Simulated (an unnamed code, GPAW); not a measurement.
**Li3SCl (model structure): what the settings do to the optical spectrum**

Settings are changed, step by step, from a base run on Li3SCl (model structure). The structure is a model built here, which may or may not match a known phase. It was built so: All Br replaced by Cl and O replaced by S in the Pm-3m structure of Li3BrO. The cell is first relaxed with the unnamed code.

Program: GPAW 26.7.0. Level of theory: DFT, PBE, plane-wave PAW (GPAW data sets), scalar-relativistic, RPA, optical limit. Results are calculated unless marked as measured.

### Step 1. The starting structure

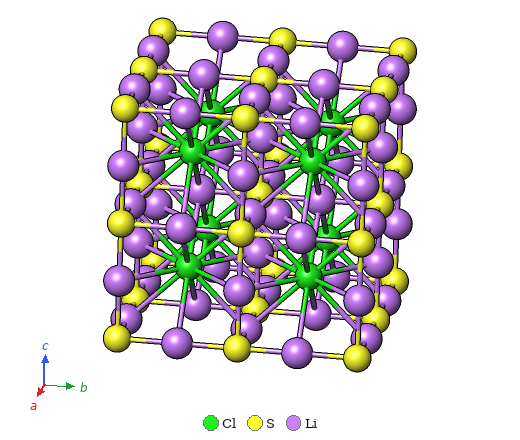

The starting structure, seen slightly off an axis (chlorine green, sulfur yellow, lithium purple). 2×2×2 cells are drawn. Some periodic images of atoms are drawn too.

### Step 2. Relaxation

The structure was built or cut out here, so it is relaxed before any spectrum is computed.

This step: DFT, PBE, plane-wave PAW, default files, scalar-relativistic, relaxation (unnamed code).

Input file input.yaml:

```yaml
crystal:
  lattice:
    - [4.19048842, 0.0, 0.0]
    - [0.0, 4.19048842, 0.0]
    - [0.0, 0.0, 4.19048842]
  atoms:
    - { symbol: Cl, position: [0.5, 0.5, 0.5] }
    - { symbol: S, position: [0.0, 0.0, 0.0] }
    - { symbol: Li, position: [0.0, 0.0, 0.5] }
    - { symbol: Li, position: [0.0, 0.5, 0.0] }
    - { symbol: Li, position: [0.5, 0.0, 0.0] }
kpoints:
  mp_grid: { grid: [5, 5, 5] }
scf:
  occupations: { method: fermi_dirac, width: 0.05 }
hamiltonian:
  xc: pbe
output:
  forces: true
  stress: true
relax:
  f_tol: 0.02
  max_steps: 50
  cell: {}
```

On the command line:

```sh
$ dft run input.yaml --threads 1 --pin off --max-ram 4096MiB --backend cpu --events-out ev --progress --plain --runs-dir out
```

Numbers of over 12 decimals in the logs are rounded to 6 here.

Output:

```text
Engine: dft, aarch64-unknown-linux-gnu
Pseudopotentials: kind: paw
Pseudopotential: Cl, paw, valence charge 7, recommended cutoff 420 eV (normal), Cl.paw
Pseudopotential: S, paw, valence charge 6, recommended cutoff 420 eV (normal), S.paw
Pseudopotential: Li, paw, valence charge 3, recommended cutoff 420 eV (normal), Li.paw
Functional definition: PBE
  parameter kappa = 0.804
[...]
F+E_penalty+E_count = -2602.49232380 eV   max|allowed force component| = 4.884e-30 eV/Å   (the final SCF, on the basis selected at the relaxed cell)
  cell:  # Å, volume = 96.7965 Å³
    - [4.591485, 0, 0]
    - [0, 4.591485, 0]
    - [0, 0, 4.591485]
  atoms:
    - { symbol: Cl, position: [0.500000, 0.500000, 0.500000] }
    - { symbol: S, position: [0, 0, 0] }
    - { symbol: Li, position: [0, 0, 0.500000] }
    - { symbol: Li, position: [0, 0.500000, 0] }
    - { symbol: Li, position: [0.500000, 0, 0] }
[key lines of the parts left out:]
SCF converged after 5 iterations
Free energy (F): -2602.492324 eV
Fermi energy:    2.906118 eV
P = ⅓ Tr σ = 0.0021 GPa (0.021 kbar)
```

The job ended after 6.2 s (1 thread of Arm Neoverse V2, shared host; peak memory 0.32 GiB).

The steps of the relaxation:

```
step  energy less that of the first step (eV)  largest force component (eV/Å)  pressure (GPa)  volume (Å³)
   1                                   0.0000                          0.0000           13.50        73.59
   2                                  -0.5583                          0.0000            5.85        83.17
   3                                  -0.7571                          0.0000            1.45        92.34
   4                                  -0.7750                          0.0000            0.25        95.80
   5                                  -0.7756                          0.0000            0.00        96.61
  6*                                  -0.7782                          0.0000            0.06        96.61
   7                                  -0.7782                          0.0000            0.00        96.80
  8*                                  -0.7782                          0.0000            0.00        96.80
```

Relaxation steps marked * repeat the geometry before them on a plane-wave basis chosen anew for their cell, so energy and pressure can jump there.

The run keeps the 48 symmetry operations that it works with, so distortions that break them were not tested.

```
conventional cell, symmetrised  before  after   change
                         a (Å)   4.190  4.591   +9.6 %
                         b (Å)   4.190  4.591   +9.6 %
                         c (Å)   4.190  4.591   +9.6 %
              volume (Å³/atom)   14.72  19.36  +31.5 %
```

Final coordinates:

```cif
data_structure
_symmetry_space_group_name_H-M 'P 1'
_symmetry_Int_Tables_number 1
_cell_length_a 4.5915
_cell_length_b 4.5915
_cell_length_c 4.5915
_cell_angle_alpha 90.000
_cell_angle_beta 90.000
_cell_angle_gamma 90.000
_cell_volume 96.80
loop_
_atom_site_label
_atom_site_type_symbol
_atom_site_fract_x
_atom_site_fract_y
_atom_site_fract_z
_atom_site_occupancy
Cl1 Cl 0.50000 0.50000 0.50000 1
S2 S 0.00000 0.00000 0.00000 1
Li3 Li 0.00000 0.00000 0.50000 1
Li4 Li 0.00000 0.50000 0.00000 1
Li5 Li 0.50000 0.00000 0.00000 1
```

The relaxation ends with a pressure of 0.00 GPa.

### Step 3. Ground state

The self-consistent density comes first; it also tells whether there is a gap, which decides the occupations and the need for a Drude term.

This step: DFT, PBE, plane-wave PAW (GPAW data sets), scalar-relativistic, ground state (GPAW 26.7.0).

Input file gs.py:

```python
from ase import Atoms
from ase.dft.bandgap import bandgap
from gpaw import GPAW, PW, FermiDirac

atoms = Atoms(['Cl', 'S', 'Li', 'Li', 'Li'],
              cell=[[4.591485194600, 0.000000000000, 0.000000000000],
                    [0.000000000000, 4.591485194600, 0.000000000000],
                    [0.000000000000, 0.000000000000, 4.591485194600]],
              scaled_positions=[[0.500000000000, 0.500000000000, 0.500000000000],
                                [1.000000000000, 0.000000000000, 0.000000000000],
                                [0.000000000000, 0.000000000000, 0.500000000000],
                                [0.000000000000, 0.500000000000, 1.000000000000],
                                [0.500000000000, 0.000000000000, 1.000000000000]],
              pbc=[True, True, True])
atoms.calc = GPAW(mode=PW(500), xc='PBE', kpts={'size': (5, 5, 5), 'gamma': True},
                  occupations=FermiDirac(0.05), maxiter=150, txt='gs.txt')
print('energy (eV)', atoms.get_potential_energy())
print('Fermi level (eV)', atoms.calc.get_fermi_level())
print('valence electrons', atoms.calc.get_number_of_electrons())
print('gap (eV)', bandgap(atoms.calc, output=None)[0])
print('direct gap (eV)', bandgap(atoms.calc, direct=True, output=None)[0])
atoms.calc.write('gs.gpw')
```

On the command line:

```sh
$ OMP_NUM_THREADS=1 python gs.py
```

Output:

```text
__  _  _
 | _ |_)|_||  |
 |__||  | ||/\| - 26.7.0

Versions:
  Python: 3.12.14
  ASE:    3.29.0
  Numpy:  2.5.5
  Scipy:  1.18.1
  Libxc:  7.0.0

Input parameters:
  mode=PW(ecut=500.0),
  kpts=MonkhorstPack(size=(5, 5, 5), gamma=True),
  maxiter=150,
  occupations=Occupations(name='fermi-dirac', width=0.05, fixmagmom=False),
  xc=XC(name='PBE')

Diagonalizing LCAO Hamiltonian
Converting LCAO to pw mode
[...]
|         12 |        10.312 |     0.000 |
|         13 |        10.312 |     0.000 |

Gap: 4.152 eV
Transition (v -> c):
  (s=0, k=7, n=7, [0.40, 0.40, 0.00]) -> (s=0, k=0, n=8, [0.00, 0.00, 0.00])
Direct/indirect transitions are different
Direct gap: 4.454 eV
Transition at: (s=0, k=0, n=7, [0.00, 0.00, 0.00])

--- standard output ---
energy (eV) -18.431205
Fermi level (eV) 1.640771
valence electrons 16.0
gap (eV) 4.151747
direct gap (eV) 4.454471
[key lines of the parts left out:]
Converged in 9 steps
Free energy:     -18.431205
dipole moment: (-19.962905, -19.962905, -19.962905)  # |e|*Ang
```

Read-outs, printed or worked out from the files:

```
energy                 : -18.43 eV
Fermi energy           : 1.641 eV
gap on the k-mesh      : 4.152 eV
direct gap on the mesh : 4.454 eV
electrons              : 16
```

There is a gap, 4.15 eV on this mesh (points off the mesh can give less), so no carriers' term is needed.

### Step 4. Bands for the response

The response needs many more empty bands than the density does.

This step: DFT, PBE, plane-wave PAW (GPAW data sets), scalar-relativistic, bands at fixed density (GPAW 26.7.0).

Input file nscf.py:

```python
from ase.dft.bandgap import bandgap
from gpaw import GPAW, FermiDirac

calc = GPAW('gs.gpw').fixed_density(kpts={'size': (7, 7, 7), 'gamma': True}, nbands=47, convergence={'bands': 41},
                                    occupations=FermiDirac(0.001), txt='nscf.txt')
print('gap (eV)', bandgap(calc, output=None)[0])
print('direct gap (eV)', bandgap(calc, direct=True, output=None)[0])
print('top band over the Fermi level (eV)', min(calc.get_eigenvalues(kpt=k)[40] for k in range(len(calc.get_ibz_k_points()))) - calc.get_fermi_level())
calc.write('full.gpw', mode='all')
```

On the command line:

```sh
$ OMP_NUM_THREADS=1 python nscf.py
```

Output:

```text
Diagonalizing LCAO Hamiltonian
Converting LCAO to pw mode
convergence criteria:
- Maximum integral of absolute [eigenst]ate change: 4e-08 eV^2 / valence electron
maximum number of iterations: 150

SCF iterations
|iter     |      energy | eigst |  dens |
|iter:   1||             | +3.56 |       |
|iter:   2||             | +2.27 |       |
|iter:   3||             | +1.29 |       |
[...]
|iter:  12||             | -6.41 |       |
|iter:  13||             | -7.07 |       |
|iter:  14||             | -7.68c|       |
SCF steps: 14
  __  _  _
 | _ |_)|_||  |
 |__||  | ||/\| - 26.7.0

Versions:
  Python: 3.12.14
  ASE:    3.29.0
  Numpy:  2.5.5
  Scipy:  1.18.1
  Libxc:  7.0.0

Input parameters:
  mode=PW(ecut=500.0),
  convergence={'bands': 41},
  gpts=array([24, 24, 24]),
  kpts=MonkhorstPack(size=(7, 7, 7), gamma=True),
  maxiter=150,
  nbands=47,
  occupations=Occupations(name='fermi-dirac', width=0.001, fixmagmom=False),
  parallel={},
  xc=XC(name='PBE')

--- standard output ---
gap (eV) 4.133923
direct gap (eV) 4.342654
top band over the Fermi level (eV) 22.895195
```

This step gave:

- gap on the k-mesh: 4.134 eV
- direct gap on the mesh: 4.343 eV

### Step 5. Dielectric function, RPA

Transitions between filled and empty bands, summed over the zone, give the optical response, so mesh, band count and broadening shape it.

The induced potential is part of this response.

This step: DFT, PBE, plane-wave PAW (GPAW data sets), scalar-relativistic, RPA, optical limit (GPAW 26.7.0).

Input file df.py:

```python
from gpaw.response.df import DielectricFunction

df = DielectricFunction('full.gpw', frequencies={'type': 'nonlinear', 'domega0': 0.03, 'omega2': 8},
                        ecut=60,
                        eta=0.15,
                        nbands=41,
                        txt='df.txt')
for direction in ['x']:
    df.get_dielectric_function(xc='RPA', direction=direction, filename=f'df_{direction}.csv')
```

On the command line:

```sh
$ OMP_NUM_THREADS=1 python df.py
```

Output:

```text
Using integrator: PointIntegrator
NonLinearFrequencyDescriptor(from 0.000 to 40.239 eV, 436 points)
Nonperiodic BCs:  [False False False]
Using integrator: PointIntegrator
NonLinearFrequencyDescriptor(from 0.000 to 40.239 eV, 436 points)
Nonperiodic BCs:  [False False False]

Calculating chi0 body with:
    Ground state adapter containing:
    Number of spins: 1
    Number of kpoints: 343
    Number of irreducible kpoints: 20
    Number of completely occupied states: 8
    Number of partially occupied states: 8

    Linear response parametrization:
    q_c: [0.0, 0.0, 0.0]
[...]
Calculating chi0 optical extensions with:
    Ground state adapter containing:
    Number of spins: 1
    Number of kpoints: 343
    Number of irreducible kpoints: 20
    Number of completely occupied states: 8
    Number of partially occupied states: 8

    Linear response parametrization:
    Number of frequency points: 436
    Planewave cutoff: 60.0
    Number of bands: 41
    Number of planewaves: 93
    Broadening (eta): 0.15
Integrating chi0 head and wings.

Symmetries of q_c:
    Direct symmetries (Uq -> q): 48
    Indirect symmetries (TUq -> q): 0
In total 48 allowed symmetries.

20 groups of equivalent kpoints. 94.169096% reduction.

Integral kind: spectral function wings
```

Read-outs, printed or worked out from the files:

```
electronic dielectric constant ε∞, mean over x, y and z (by symmetry where fewer were run) : 2.856
main peak of Im epsilon, first axis                                                        : 5.681 eV
centre of weight of the strongest loss peak in the window                                  : 15.15 eV
```

The Im ε, E ∥ x has structure finer than the step of the table below, so its rows give means over 1 eV, whole bins alone (the curve runs from 0 to 21.9 eV). Peaks (eV: height): 5.7: 3.97, 8.0: 3.69, 10.4: 2.05.

Values under the direct gap are tails of Lorentzian lines. Table of Im ε, E ∥ x by photon energy; means over each step:

```
photon energy (eV)  Im ε, E ∥ x
                 1       0.0115
                 2       0.0276
                 3       0.0622
                 4        0.318
                 5         2.03
                 6         2.87
                 7         2.60
                 8         3.16
                 9         2.30
                10         1.75
                11         1.60
                12         1.28
                13         1.20
                14        0.948
                15        0.692
                16        0.463
                17        0.434
                18        0.454
                19        0.545
                20        0.516
                21        0.387
```

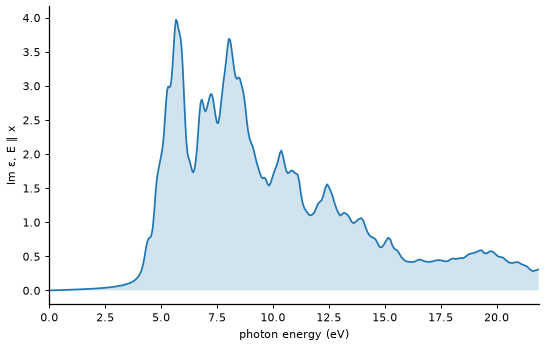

Im ε, E ∥ x, plotted against photon energy.

### Step 6. ALDA kernel

ALDA on top of RPA lets exchange and correlation respond too.

This step: DFT, PBE, plane-wave PAW (GPAW data sets), scalar-relativistic, linear-response TDDFT with the ALDA kernel, optical limit (GPAW 26.7.0).

Changes to df.py since step 5:

```diff
@@ -8,2 +8,2 @@
 for direction in ['x']:
-    df.get_dielectric_function(xc='RPA', direction=direction, filename=f'df_{direction}.csv')
+    df.get_dielectric_function(xc='ALDA', direction=direction, filename=f'df_{direction}.csv')
```

On the command line:

```sh
$ OMP_NUM_THREADS=1 python df.py
```

Output:

```text
Using integrator: PointIntegrator
NonLinearFrequencyDescriptor(from 0.000 to 40.239 eV, 436 points)
Nonperiodic BCs:  [False False False]
Using integrator: PointIntegrator
NonLinearFrequencyDescriptor(from 0.000 to 40.239 eV, 436 points)
Nonperiodic BCs:  [False False False]

Calculating chi0 body with:
    Ground state adapter containing:
    Number of spins: 1
    Number of kpoints: 343
    Number of irreducible kpoints: 20
    Number of completely occupied states: 8
    Number of partially occupied states: 8

    Linear response parametrization:
    q_c: [0.0, 0.0, 0.0]
[...]
Calculating chi0 optical extensions with:
    Ground state adapter containing:
    Number of spins: 1
    Number of kpoints: 343
    Number of irreducible kpoints: 20
    Number of completely occupied states: 8
    Number of partially occupied states: 8

    Linear response parametrization:
    Number of frequency points: 436
    Planewave cutoff: 60.0
    Number of bands: 41
    Number of planewaves: 93
    Broadening (eta): 0.15
Integrating chi0 head and wings.

Symmetries of q_c:
    Direct symmetries (Uq -> q): 48
    Indirect symmetries (TUq -> q): 0
In total 48 allowed symmetries.

20 groups of equivalent kpoints. 94.169096% reduction.

Integral kind: spectral function wings
```

Numbers from this step:

```
electronic dielectric constant ε∞, mean over x, y and z (by symmetry where fewer were run) : 3.052
main peak of Im epsilon, first axis                                                        : 5.640 eV
centre of weight of the strongest loss peak in the window                                  : 15.96 eV
```

The Im ε has structure finer than the step of the table below, so its rows give means over 1 eV, whole bins alone (the curve runs from 0 to 21.9 eV). Peaks (eV: height): base run 5.7: 3.97, 8.0: 3.69, 10.4: 2.05; ALDA kernel 5.7: 4.79, 8.0: 3.82, 10.3: 2.44.

The runs together. Im ε against photon energy; means over each step:

```
photon energy (eV)  base run  ALDA kernel
                 1    0.0115       0.0136
                 2    0.0276       0.0330
                 3    0.0622       0.0757
                 4     0.318        0.408
                 5      2.03         2.72
                 6      2.87         3.14
                 7      2.60         2.98
                 8      3.16         3.33
                 9      2.30         2.27
                10      1.75         2.02
                11      1.60         1.69
                12      1.28         1.36
                13      1.20         1.16
                14     0.948        0.856
                15     0.692        0.639
                16     0.463        0.443
                17     0.434        0.461
                18     0.454        0.495
                19     0.545        0.556
                20     0.516        0.469
                21     0.387        0.372
```

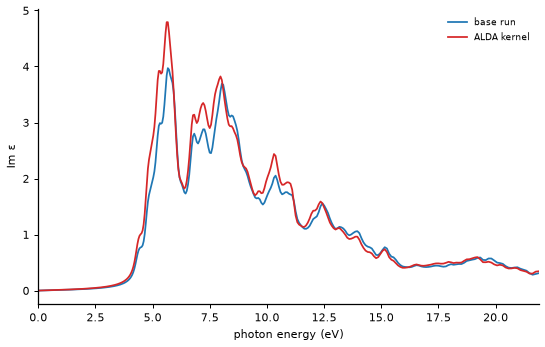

Im ε against photon energy.

ε∞ goes from 2.86 to 3.05, the main peak goes from 5.68 to 5.64 eV and the centre of weight of the strongest loss peak goes from 15.1 to 16.0 eV.

### Step 7. Results

```yaml
electronic_dielectric_constant_eps_infinity_mean_over_x_y_and_z_by_symmetry_where_fewer_were_run_rpa: 2.86
main_peak_of_im_epsilon_first_axis: 5.68 eV
centre_of_weight_of_the_strongest_loss_peak_in_the_window_first_axis: 15.1 eV
```

**Reading.** ε∞ moves in “ALDA kernel” (+7 %). On the mesh the gap is 4.13 eV and the least direct gap 4.34 eV, so on this mesh the band edges lie at different points. In the base spectrum excitons and phonon-assisted transitions are missing; PBE gaps are as a rule too small, which pulls the onset down and ε∞ up. The sum runs over mesh points, so small or evenly spaced maxima can still be ripples of the mesh. The cell grew by 32 % in the relaxation, which can come from the guessed start or, where layers or molecules are weakly bound, from the missing dispersion term; a larger cell lowers ε.

[Machine, clock and banner lines and Python warnings are left out of the logs.]

[Logs are printed without paths, hosts, clocks, repeated set-up lines and the standing remarks that a program may print on its own settings, such as how far it seeks lower states.]

[Hosts, paths, dates, database ids (printed as entryN), source tags and the programs' standing remarks are cut or masked in the printed files.]
